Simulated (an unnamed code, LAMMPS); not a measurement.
## Gaps and forces of liquid (K,Na)(Br,F) at 1400 K (358 atoms) up the ladder of functionals

What does exact exchange change in liquid (K,Na)(Br,F) at 1400 K (358 atoms)?

Program: the unnamed code. Level of theory: Kohn-Sham DFT, PBE, PAW (set soft_2), plane waves. Results are calculated unless marked as measured.

### 1. Starting point

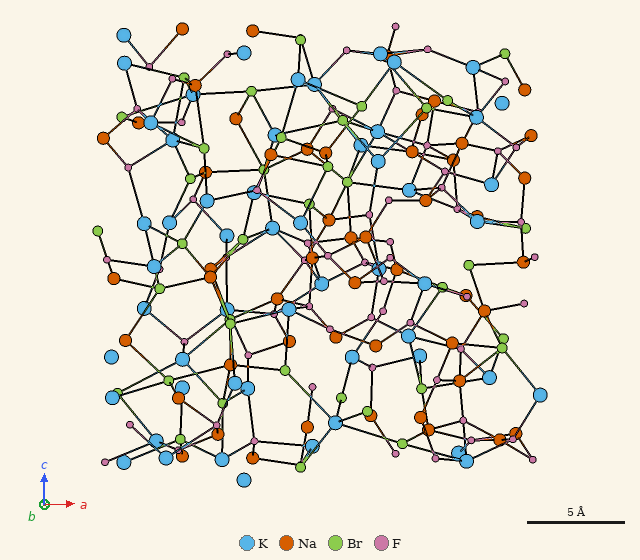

The starting structure, seen in part (potassium blue, sodium orange, bromine green, fluorine pink). Drawn is a slice 13 Å thick, seen along the normal of the ac plane. Bonds to atoms that aren't drawn are left out.

The cell holds 358 atoms: 86 K, 93 Na, 57 Br and 122 F. Its edges and angles: a = 22.331 Å, b = 22.331 Å, c = 22.331 Å, α = 90.0°, β = 90.0°, γ = 90.0°. 358 atoms (86 K, 93 Na, 57 Br, 122 F) placed at random at 1.84 g/cm³, melted at 1800 K for 10 ps at fixed volume with the Lennard-Jones and Coulomb ion parameters for SPC/E (Joung and Cheatham, J. Phys. Chem. B 112, 9020 (2008)), full charges. Snapshot at the end of a hold of 20 ps at 1400 K and fixed volume.

Limits known from the start: The network of bonds at the start is that of the classical potential that made the cell, and needn't be the one that DFT or experiment would give. The ion parameters were fitted for water, not for melts, so the starting structure of this cell may lie well off the real melt's. Only the Γ point is sampled, in a cell whose shortest periodic width is 22 Å.

### 2. The classical run that made the cell

A classical potential supplies the starting structure, since it reaches far longer times than DFT.

This step: classical MD, Lennard-Jones and Coulomb ion parameters for SPC/E (Joung and Cheatham, J. Phys. Chem. B 112, 9020 (2008)), full charges (LAMMPS 22 Jul 2025 - Update 4).

Input file in.lmp:

```
# melt-quench of K86Na93Br57F122
units metal
atom_style charge
boundary p p p
region box block 0 22.3310 0 22.3310 0 22.3310
create_box 4 box
mass 1 39.0983   # K
mass 2 22.9898   # Na
mass 3 79.9040   # Br
mass 4 18.9984   # F
create_atoms 1 random 86 331658 NULL overlap 2.2 maxtry 2000
create_atoms 2 random 93 331665 NULL overlap 2.2 maxtry 2000
create_atoms 3 random 57 331672 NULL overlap 2.2 maxtry 2000
create_atoms 4 random 122 331679 NULL overlap 2.2 maxtry 2000
pair_style lj/cut/coul/long 9.0
pair_modify mix arithmetic tail yes
pair_coeff 1 1 0.018634 2.8384   # K
pair_coeff 2 2 0.015292 2.1595   # Na
pair_coeff 3 3 0.001169 4.9017   # Br
pair_coeff 4 4 0.000321 4.0215   # F
set type 1 charge 1
set type 2 charge 1
set type 3 charge -1
set type 4 charge -1
kspace_style pppm 1.0e-4
neigh_modify delay 0 every 1 check yes
thermo_style custom step time temp pe press density
thermo_modify norm yes
timestep 0.002
thermo 100
min_style cg
minimize 1e-4 1e-4 200 2000
reset_timestep 0
velocity all create 1800 331659 mom yes dist gaussian
# [... 14 lines left out ...]
compute msd all msd com yes
thermo 2500
fix md all nvt temp 1400 1400 0.2
run 10000 post no
print "== T1400: mean square displacement over the hold $(c_msd[4]:%.2f) A^2"
unfix md
uncompute msd
write_dump all custom T1400.dump id type xs ys zs modify sort id
```

The run is started by

```sh
> lmp -in in.lmp -log none -nocite
```

Numbers of over 12 decimals in the logs are rounded to 6 here.

What it wrote:

```text
LAMMPS (22 Jul 2025 - Update 4)
Created orthogonal box = (0 0 0) to (22.331 22.331 22.331)
Created 86 atoms
Created 93 atoms
Created 57 atoms
Created 122 atoms
PPPM initialization ...
  G vector (1/distance) = 0.30754956
  grid = 15 15 15
  estimated relative force accuracy = 7.9413539e-05
   Step          Time           Temp          PotEng         Press         Density
         0   0              0              0.63035574     331959.55      1.8449894
       100   0.2            0             -4.0716515     -7358.8596      1.8449894
       117   0.234          0             -4.0829015     -7541.0817      1.8449894
[... 21 lines left out ...]
   Step          Time           Temp          PotEng         Press         Density
[... 5 lines left out ...]
   Step          Time           Temp          PotEng         Press         Density
[... 2 lines left out ...]
     12500   25             1310.2552     -3.927561       5209.54        1.8449894
     15000   30             1436.7223     -3.9070843      6452.1145      1.8449894
     17500   35             1443.2892     -3.9256828      2331.3667      1.8449894
     18500   37             1363.1793     -3.9224395     -2152.3455      1.8449894
== T1400: mean square displacement over the hold 77.19 A^2
```

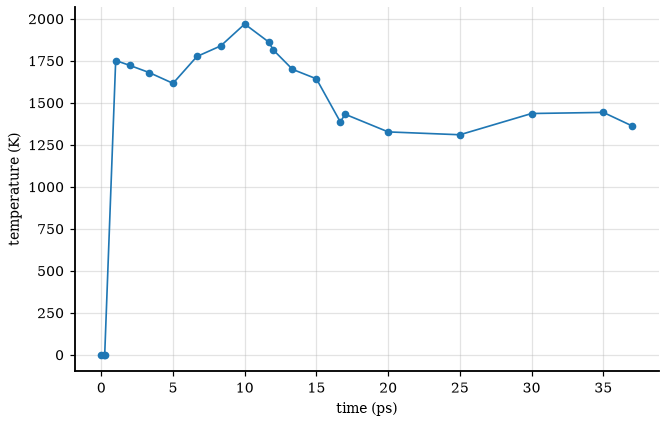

Temperature, plotted against time.

### 3. Plane-wave single point

This run is the reference for what follows, at a cutoff of 420 eV.

Input file input.yaml:

```yaml
crystal:
  lattice:
    - [22.331, 0.0, 0.0]
    - [0.0, 22.331, 0.0]
    - [0.0, 0.0, 22.331]
  atoms:
    - { symbol: K, position: [0.31445, 0.92575, 0.71323] }
    - { symbol: K, position: [0.89138, 0.35025, 0.67265] }
    - { symbol: K, position: [0.83297, 0.35115, 0.02564] }
    - { symbol: K, position: [0.87064, 0.52918, 0.57093] }
    - { symbol: K, position: [0.83769, 0.68436, 0.01555] }
    - { symbol: K, position: [0.18396, 0.56389, 0.24952] }
    - { symbol: K, position: [0.52894, 0.3855, 0.11435] }
    - { symbol: K, position: [0.70997, 0.53456, 0.30329] }
    - { symbol: K, position: [0.63167, 0.02794, 0.23733] }
    - { symbol: K, position: [0.89049, 0.07279, 0.21769] }
    - { symbol: K, position: [0.0331, 0.782, 0.2368] }
    - { symbol: K, position: [0.10407, 0.7005, 0.35726] }
    - { symbol: K, position: [0.55132, 0.00103, 0.94204] }
    - { symbol: K, position: [0.90901, 0.21305, 0.52158] }
    - { symbol: K, position: [0.55389, 0.13774, 0.4016] }
    - { symbol: K, position: [0.41676, 0.33435, 0.38503] }
    - { symbol: K, position: [0.61558, 0.77318, 0.7297] }
    - { symbol: K, position: [0.40936, 0.85374, 0.27835] }
    - { symbol: K, position: [0.87527, 0.01786, 0.76458] }
    - { symbol: K, position: [0.39976, 0.64005, 0.5487] }
    - { symbol: K, position: [0.34048, 0.41106, 0.65204] }
    - { symbol: K, position: [0.95201, 0.88026, 0.50543] }
    - { symbol: K, position: [0.4237, 0.06895, 0.56507] }
    - { symbol: K, position: [0.47835, 0.16512, 0.08907] }
    - { symbol: K, position: [0.12454, 0.26626, 0.04485] }
    - { symbol: K, position: [0.06437, 0.16958, 0.33558] }
    - { symbol: K, position: [0.49103, 0.02693, 0.21055] }
    - { symbol: K, position: [0.86089, 0.53281, 0.93143] }
    - { symbol: K, position: [0.16095, 0.66804, 0.56037] }
    - { symbol: K, position: [0.28336, 0.23374, 0.22156] }
    - { symbol: K, position: [0.51462, 0.64096, 0.41731] }
    - { symbol: K, position: [0.09008, 0.03171, 0.4409] }
    [... 320 atom lines left out ...]
    - { symbol: F, position: [0.62076, 0.50089, 0.3505] }
    - { symbol: F, position: [0.85325, 0.79057, 0.73176] }
    - { symbol: F, position: [0.24128, 0.09706, 0.2474] }
    - { symbol: F, position: [0.68291, 0.75741, 0.50455] }
    - { symbol: F, position: [0.99929, 0.51618, 0.01384] }
    - { symbol: F, position: [0.54161, 0.91454, 0.4731] }
kpoints:
  mp_grid: { grid: [1, 1, 1] }
hamiltonian:
  xc: pbe
scf:
  occupations: { method: gaussian, width: 0.05 }
output:
  forces: true
  stress: true
  populations: true
  dos:
    method: { smearing: { sigma: 0.08 } }
    de: 0.1
    projected: { site_lists: { Br: [Br], F: [F], K: [K], Na: [Na] } }
  eigenvalues: true
  write_density: true
  write_potential: true
  volumetric_format: npy
```

The run is started by

```sh
> dft run input.yaml --threads 32 --pin off --max-ram 143360MiB --backend cuda --events-out ev --progress --plain --runs-dir out
```

What it wrote:

```text
Engine: dft, aarch64-unknown-linux-gnu
Pseudopotentials: kind: paw
Pseudopotential: K, paw, valence charge 9, recommended cutoff 420 eV (normal), K.paw
Pseudopotential: Na, paw, valence charge 9, recommended cutoff 420 eV (normal), Na.paw
Pseudopotential: Br, paw, valence charge 7, recommended cutoff 420 eV (normal), Br.paw
Pseudopotential: F, paw, valence charge 7, recommended cutoff 420 eV (normal), F.paw
[... 5 lines on functional and potentials left out ...]
device memory: the entry about to start is reckoned to put 38.2 GiB on a device that reports 182.5 GiB free
GPU FFT provider: cuFFT
GPU libraries: cuBLAS 13.8.1, cuFFT 12.4.0, cuSOLVER 12.3.2
GPU matrix products: emulated (plane waves: as basis.precision tells), large ones in fixed point in workspaces of 1.00 GiB
Crystal: 358 atoms, lattice volume = 11135.879 Å³
Basis set: ecut = 420 eV, 217471 PW (Γ), exchange–correlation on 300×300×300 points (8 copies of the dense FFT grid, shifted against one another)
Bands: 1790, of which v1, the nominal top of the filled ones, is band 1432 counted from 1 (1431 counted from 0)
Symmetry: 1 space group operations
Space group: P1 (ITA 1), of the structure as read, at distance tolerance 2.2e-4 Å
k-points: 1
[... 9 lines on functional and potentials left out ...]
Initial density: superposition of atomic densities (neutral atoms: chi_scale 0, normalization atom), corrected by the library's trained network
Initial wavefunctions: pseudopotential atomic-orbital guess
GPU buffer pool allocated for 3375000 grid points (all kernels)
GPU transforms: local potential and band sums: pruned to the plane-wave sphere, on 150×150×150
Functional: x = pbe(κ = 0.804, μ = 0.219515), c = pbe(β = 0.066725)
SCF iter   1: F=—  HF=-528162.672613 eV  |F-HF|=—  |Δ(HF+E_count)|=         —  Δρ=1.15e-3  dr2=3.48e-1  ethr=1.77e-3  ⟨swp⟩=6.0  Hψ=7681  notcnv=0  defer=305
preconditioner: auto → Resta (q_TF=auto, 2.176 Å⁻¹)  ε∞=2.6  [insulator: Δε(μ)=2.493 eV  Ē_g=11.639 eV  σ=0.050 eV  W_gap=1.00  n_scr=1934 (ndim 8)  ℏωp=14.5 eV  f_vac=0.311  D(μ)=0.00/eV (n_scr^D=0)  ε∞_Penn≈2.6]
SCF iter   2: F=—  HF=-528162.591873 eV  |F-HF|=—  |Δ(HF+E_count)|=   8.07e-2  Δρ=6.61e-4  dr2=9.61e-2  ethr=1.22e-5  ⟨swp⟩=2.0  Hψ=3013  notcnv=0  defer=349
SCF iter   3: F=—  HF=-528162.595497 eV  |F-HF|=—  |Δ(HF+E_count)|=   3.62e-3  Δρ=5.08e-4  dr2=3.83e-2  ethr=3.35e-6  ⟨swp⟩=2.0  Hψ=2404  notcnv=0  defer=349
SCF iter   4: F=—  HF=-528162.582795 eV  |F-HF|=—  |Δ(HF+E_count)|=   1.27e-2  Δρ=1.28e-4  dr2=3.61e-3  ethr=1.34e-6  ⟨swp⟩=2.0  Hψ=2406  notcnv=0  defer=349
SCF iter   5: F=—  HF=-528162.583102 eV  |F-HF|=—  |Δ(HF+E_count)|=   3.07e-4  Δρ=7.44e-5  dr2=5.11e-4  ethr=1.26e-7  ⟨swp⟩=2.0  Hψ=2358  notcnv=0  defer=349
SCF iter   6: F=—  HF=-528162.583097 eV  |F-HF|=—  |Δ(HF+E_count)|=   4.56e-6  Δρ=4.30e-5  dr2=1.58e-4  ethr=1.78e-8  ⟨swp⟩=2.0  Hψ=2418  notcnv=0  defer=349
SCF iter   7: F=—  HF=-528162.587613 eV  |F-HF|=—  |Δ(HF+E_count)|=   4.52e-3  Δρ=8.91e-6  dr2=1.05e-5  ethr=5.52e-9  ⟨swp⟩=2.0  Hψ=2753  notcnv=0  defer=351
SCF iter   8: F=—  HF=-528162.588656 eV  |F-HF|=—  |Δ(HF+E_count)|=   1.04e-3  Δρ=6.78e-6  dr2=3.41e-6  ethr=3.66e-10  ⟨swp⟩=3.0  Hψ=2872  notcnv=0  defer=351
SCF iter   9: F=—  HF=-528162.588656 eV  |F-HF|=—  |Δ(HF+E_count)|=   6.37e-7  Δρ=2.03e-6  dr2=2.98e-7  ethr=1.19e-10  ⟨swp⟩=3.0  Hψ=2423  notcnv=0  defer=351
SCF iter  10: F=-528162.588657 eV  HF=-528162.588657 eV  |F-HF|=3.14e-9  |Δ(HF+E_count)|=   4.70e-7  Δρ=6.40e-7  dr2=4.15e-8  ethr=3.49e-12  ⟨swp⟩=22.0  Hψ=17110  notcnv=0
SCF 1 converged in 10 iterations: F = -528162.588657 eV  dr2 = 4.15e-8
  greatest PAW one-centre occupation: 0.999 electrons in one spin orbital (limit 2), on the Na atom at site 92 (counted from 0), in its partial waves of l = 0
WARN: The input density's exchange-correlation potential varies sharply where the density is thin. Do not read a vacuum level from v_tot or v_xc, or from such a field of the output density. On a cell that repeats whose density bears no net charge and no dipole along the vacuum's axis use v_es (v_loc + v_h of the components); [...]
SCF converged after 10 iterations
Free energy (F): -528162.588657 eV
Harris-Foulkes:  -528162.588657 eV  (|F-HF|=3.14e-9)
Internal energy: -528162.588657 eV  (E = F + TS)
E sigma→0 (E₀):  -528162.588657 eV
Fermi energy:    1.447890 eV
--- Per-component energies (eV) ---
  E_band       = -40851.713885
  E_kinetic    = 65788.736821
  E_local      = -357745.787330  (includes V_loc(G=0)·N_el)
  E_nonlocal   = 24703.119643
  E_hartree    = 139284.314088
  E_xc         = -40154.942293
  E_vxc        = -37325.883095  (∫ρ·V_xc dr)
  E_paw        = -244176.563728  (= ΣΔE_a)
  E_vpaw       = -14840.761015  (= ΣTr[D̂ρ^β])
  E_aug_tail   = 0.246814  (compensation charges beyond the density's cutoff)
  E_ewald      = -115861.712672
  E_smearing   = -0.000000  (= −TS)
  E_closure    = 0.000000  (closes the sum)
  Σ components = -528162.588657   (vs F -528162.588657, Δ=0.00e0)
--- Forces (eV/Å), atoms counted from 1 ---
[... 358 lines of forces left out ...]
  max |Σ_I F_I| component: 1.59e-4 eV/Å
--- Stress (GPa, compression-positive) ---
       -1.934900      -0.236635      -0.028348
       -0.236635      -1.971021       0.046866
       -0.028348       0.046866      -1.737103
  P = ⅓ Tr σ = -1.8810 GPa (-18.810 kbar)
--- Band table (eV) ---
[... left out ...]
--- Löwdin populations: 358 sites ---
  site symbol       q [e]
[... 358 lines, one an atom, left out ...]
  spilling = 0.004020 (of n_electrons = 2864.000000)
```

Elapsed: 9.9 s, on 1 × NVIDIA GB200 with 32 threads of Arm Neoverse V2, shared host; peak memory 4 GiB; 39 s of CPU time.

That memory is the host's; the program planned up to 38.2 GiB on the GPU. Forces of this run were stored rounded, and per-atom blocks of the log weren't kept.

The program notes that the exchange-correlation potential is rough where the density is thin.

The run gave:

```yaml
free_energy: -528162.5887 eV
free_energy_per_atom: -1475.3145 eV/atom
scf_cycles: 10
pressure: -1.881 GPa
r_m_s_force_component: 0.3377 eV/Å
longest_force: 1.415 eV/Å
fermi_energy: 1.448 eV
spacing_of_highest_filled_and_lowest_empty_level: 2.585 eV
spilling_of_the_projection: 0.00402
```

The r.m.s. force component of 0.34 eV/Å and the pressure of -1.9 GPa set the scale for the differences below.

### 4. Functional r2SCAN (500 eV)

The meta-GGA r2SCAN uses the kinetic energy density as well as the density and its gradient. Besides, the cutoff goes from 420 to 500 eV.

This step: Kohn-Sham DFT, r2SCAN, PAW (set soft_2), plane waves (unnamed code).

Changes to input.yaml since step 3:

```diff
@@ -10,3 +10,3 @@
 hamiltonian:
-  xc: pbe
+  xc: r2scan
 scf:
@@ -22,4 +22 @@
   eigenvalues: true
-  write_density: true
-  write_potential: true
-  volumetric_format: npy
```

What it wrote:

```text
[...]
GPU FFT provider: cuFFT
GPU libraries: cuBLAS 13.8.1, cuFFT 12.4.0, cuSOLVER 12.3.2
[...]
Crystal: 358 atoms, lattice volume = 11135.879 Å³
Basis set: ecut = 500 eV, 282545 PW (Γ), exchange–correlation on 720×720×720 points (64 copies of the dense FFT grid, shifted against one another)
Bands: 1790, of which v1, the nominal top of the filled ones, is band 1432 counted from 1 (1431 counted from 0)
Symmetry: 1 space group operations
[...]
k-points: 1
[...]
GPU buffer pool allocated for 5832000 grid points (all kernels)
GPU transforms: local potential: pruned to the plane-wave sphere, on 162×162×162; band sums: pruned to the plane-wave sphere, on 180×180×180
[...]
SCF iter   1: F=—  HF=-529529.779042 eV  |F-HF|=—  |Δ(HF+E_count)|=         —  Δρ=6.82e-3  dr2=4.87e0  dr2_τ=3.18e0  ethr=1.77e-3  ⟨swp⟩=6.0  Hψ=6837  notcnv=0  defer=279
[...]
SCF iter  10: F=—  HF=-529533.801212 eV  |F-HF|=—  |Δ(HF+E_count)|=   3.65e-6  Δρ=1.03e-6  dr2=1.62e-7  dr2_τ=8.03e-9  ethr=4.62e-11  ⟨swp⟩=2.0  Hψ=2686  notcnv=0  defer=351
SCF iter  11: F=-529533.801213 eV  HF=-529533.801213 eV  |F-HF|=2.25e-8  |Δ(HF+E_count)|=   4.82e-7  Δρ=7.70e-7  dr2=4.83e-8  dr2_τ=3.80e-9  ethr=3.49e-12  ⟨swp⟩=19.0  Hψ=10379  notcnv=0
SCF 1 converged in 11 iterations: F = -529533.801213 eV  dr2 = 4.83e-8
[...]
SCF converged after 11 iterations
Free energy (F): -529533.801213 eV
[...]
Internal energy: -529533.801213 eV  (E = F + TS)
E sigma→0 (E₀):  -529533.801213 eV
Fermi energy:    1.396194 eV
[...]
Σ components = -529533.801213   (vs F -529533.801213, Δ=0.00e0)
--- Forces (eV/Å), atoms counted from 1 ---
[... 358 lines of forces left out ...]
  max |Σ_I F_I| component: 2.68e-4 eV/Å
--- Stress (GPa, compression-positive) ---
       -2.649145      -0.245758      -0.032549
       -0.245758      -2.688402       0.048466
       -0.032549       0.048466      -2.437022
  P = ⅓ Tr σ = -2.5915 GPa (-25.915 kbar)
--- Band table (eV) ---
[... left out ...]
--- Löwdin populations: 358 sites ---
  site symbol       q [e]
[... 358 lines, one an atom, left out ...]
  spilling = 0.003718 (of n_electrons = 2864.000000)
```

Wall time 17 s (1 × NVIDIA GB200 with 32 threads); peak memory 5.2 GiB; 61 s of CPU time.

That memory is the host's; the program planned up to 49.9 GiB on the GPU.

Forces differ from the reference by 34 meV/Å r.m.s., 10 % of their size; the pressure by -0.71 GPa and the gap by +0.60 eV. It took 17 s and 11 cycles; the reference's time can't be set against it, since the two runs asked for unlike analyses.

### 5. Functional LDA

LDA has no gradient correction and tends to overbind.

This step: Kohn-Sham DFT, LDA, PAW (set soft_2), plane waves (unnamed code).

Changes to input.yaml since step 4:

```diff
@@ -10,3 +10,3 @@
 hamiltonian:
-  xc: r2scan
+  xc: lda
 scf:
```

What it wrote:

```text
[...]
GPU FFT provider: cuFFT
GPU libraries: cuBLAS 13.8.1, cuFFT 12.4.0, cuSOLVER 12.3.2
[...]
Crystal: 358 atoms, lattice volume = 11135.879 Å³
Basis set: ecut = 420 eV, 217471 PW (Γ)
Bands: 1790, of which v1, the nominal top of the filled ones, is band 1432 counted from 1 (1431 counted from 0)
Symmetry: 1 space group operations
[...]
k-points: 1
[...]
GPU buffer pool allocated for 3375000 grid points (all kernels)
[...]
SCF iter   1: F=—  HF=-515841.022779 eV  |F-HF|=—  |Δ(HF+E_count)|=         —  Δρ=9.49e-3  dr2=7.57e0  ethr=1.77e-3  ⟨swp⟩=6.0  Hψ=6893  notcnv=0  defer=307
[...]
SCF iter  10: F=—  HF=-515838.841738 eV  |F-HF|=—  |Δ(HF+E_count)|=   2.36e-6  Δρ=2.76e-6  dr2=6.59e-7  ethr=6.35e-11  ⟨swp⟩=2.0  Hψ=2870  notcnv=0  defer=351
SCF iter  11: F=-515838.841739 eV  HF=-515838.841739 eV  |F-HF|=5.24e-8  |Δ(HF+E_count)|=   1.33e-7  Δρ=9.05e-7  dr2=9.03e-8  ethr=3.49e-12  ⟨swp⟩=17.0  Hψ=11200  notcnv=0
SCF 1 converged in 11 iterations: F = -515838.841739 eV  dr2 = 9.03e-8
[...]
SCF converged after 11 iterations
Free energy (F): -515838.841739 eV
[...]
Internal energy: -515838.841739 eV  (E = F + TS)
E sigma→0 (E₀):  -515838.841739 eV
Fermi energy:    1.034879 eV
[...]
Σ components = -515838.841739   (vs F -515838.841739, Δ=0.00e0)
--- Forces (eV/Å), atoms counted from 1 ---
[... 358 lines of forces left out ...]
  max |Σ_I F_I| component: 1.41e-3 eV/Å
--- Stress (GPa, compression-positive) ---
       -3.709919      -0.243248      -0.010058
       -0.243248      -3.721749       0.024220
       -0.010058       0.024220      -3.498919
  P = ⅓ Tr σ = -3.6435 GPa (-36.435 kbar)
--- Band table (eV) ---
[... left out ...]
--- Löwdin populations: 358 sites ---
  site symbol       q [e]
[... 358 lines, one an atom, left out ...]
  spilling = 0.004390 (of n_electrons = 2864.000000)
```

Wall time 9.2 s (1 × NVIDIA GB200 with 32 threads); peak memory 4.2 GiB; 33 s of CPU time.

That memory is the host's; the program planned up to 38.3 GiB on the GPU.

Forces differ from the reference by 87 meV/Å r.m.s., 26 % of their size; the pressure by -1.8 GPa and the gap by -0.21 eV.

(Part 1 of 3 ends here.)

[Logs are printed without paths, hosts, clocks, repeated set-up lines and the standing remarks that a program may print on its own settings, such as how far it seeks lower states.]

[Hosts, paths, dates, database ids (printed as entryN), source tags and the programs' standing remarks are cut or masked in the printed files.]
